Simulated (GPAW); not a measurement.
Consider SiS2 (I-42d).

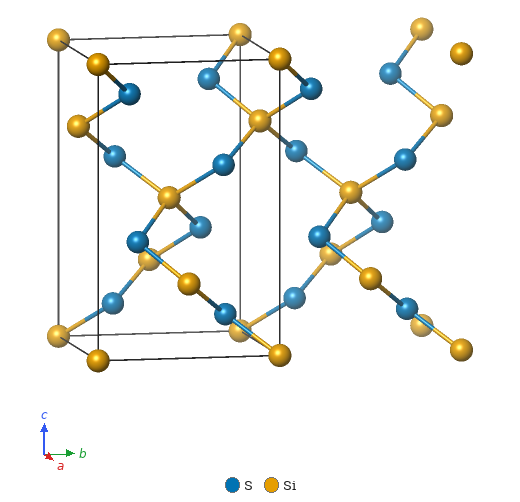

The structure (sulfur blue, silicon orange). Bonds to atoms that aren't drawn are left out. 1×2×1 conventional cells are drawn. Some periodic images of atoms are drawn too.

```xyz
6
Lattice="-2.7100 2.7100 4.3590 2.7100 -2.7100 4.3590 2.7100 2.7100 -4.3590" Properties=species:S:1:pos:R:3 pbc="T T T"
S     4.0650    1.2314   -1.0897
S     1.4786    1.3550    5.4487
S    -1.3550    1.4786    3.2692
S     1.2314    1.3550    1.0897
Si    0.0000    2.7100    2.1795
Si    0.0000    0.0000    0.0000
```

Absorber: atom 5, with 4 S at 2.13 Å (distorted tetrahedral, site symmetry -4). Method: GPAW, LDA, full core hole (charged cell), 24-atom cell with 7.7 Å between holes, 2×2×2 k points, dipole transitions, Gaussian full width 0.9 eV up to 4 eV, rising linearly to 3.5 eV at 25 eV.

**Question.** Predict the near-edge structure at the Si K edge.

Main maxima up to 24 eV above the zero (height): 1.0 eV (4.63), 8.0 eV (0.84) and 10.8 eV (0.90). A K edge sees empty p states on the absorber. The total-energy difference plus the lowest empty eigenvalue puts the zero at 1846.11 eV. One term is added: -14.86 eV, since the hole is spin-paired here and a spin-polarised one costs that much less in the free atom (computed apart). The photon energy is then 1831.25 eV. The tabulated edge of the element is 1839 eV. The functional and the charged cell's background leave an error in such absolute values: in the free atom LDA prices this hole 7.8 eV below PBE (computed apart), and PBE is itself good to a few eV.

The Si K spectrum (energy from the lowest empty level; intensity scaled to a mean of 1 over the first 20 eV; polarised curves are means over the symmetry-equivalent atoms):

```tsv
E (eV)	isotropic	ε ⊥ c	ε ∥ c
-2.0	0.00	0.00	0.00
-0.5	0.02	0.00	0.06
1.0	4.63	4.53	4.83
2.5	1.49	1.53	1.40
4.0	0.95	1.04	0.77
5.5	0.52	0.64	0.28
7.0	0.62	0.71	0.43
8.5	0.79	0.84	0.68
10.0	0.81	0.76	0.93
11.5	0.86	0.80	0.99
13.0	0.73	0.67	0.85
14.5	0.73	0.77	0.65
16.0	0.75	0.78	0.69
17.5	0.74	0.76	0.71
19.0	0.74	0.77	0.70
20.5	0.74	0.74	0.74
22.0	0.67	0.67	0.68
23.5	0.64	0.68	0.57
25.0	0.65	0.71	0.51
26.5	0.61	0.66	0.49
28.0	0.54	0.54	0.52
29.5	0.53	0.49	0.62
```

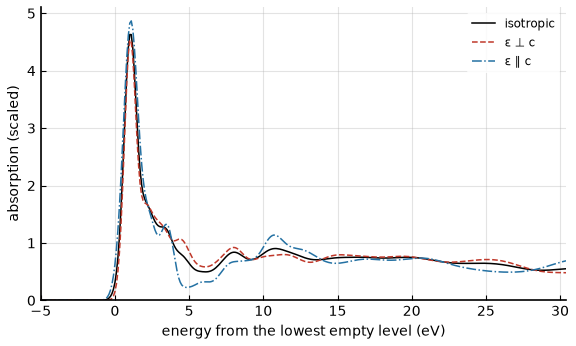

The Si K edge.

The mesh is coarse (0.41 Å⁻¹ between points), so small maxima may be mesh ripples. The structure is a published determination, not relaxed.

Wall times of the underlying runs (GPAW, LDA, SiS2, cutoff 430 eV), all on 4 MPI ranks of Arm Neoverse V1, shared host:

| run | atoms | k-mesh | spectrum's k-mesh | empty bands | core hole | wall time |
| --- | --- | --- | --- | --- | --- | --- |
| SCF | 6 | 7×7×7 | – | – | – | 19 s |
| core-level spectrum | 24 | 2×2×2 | 2×2×2 | 306 | FCH | 8.5 min |

[Banner, clock and machine lines of the logs are left out without a mark of their own.]

[Logs are printed without paths, hosts, clocks, repeated set-up lines and the standing remarks that a program may print on its own settings, such as how far it seeks lower states.]

[Hosts, paths, dates, database ids (printed as entryN), source tags and the programs' standing remarks are cut or masked in the printed files.]

[Lists of maxima count a maximum above −3 eV only where it reaches 4 % of the highest in the window and stands out from its surroundings by 2 % of it (1.5 % where it reaches 55 %); shoulders and weaker maxima are passed over, and of the rest the first, up to two pre-edge ones and the few strongest are named.]
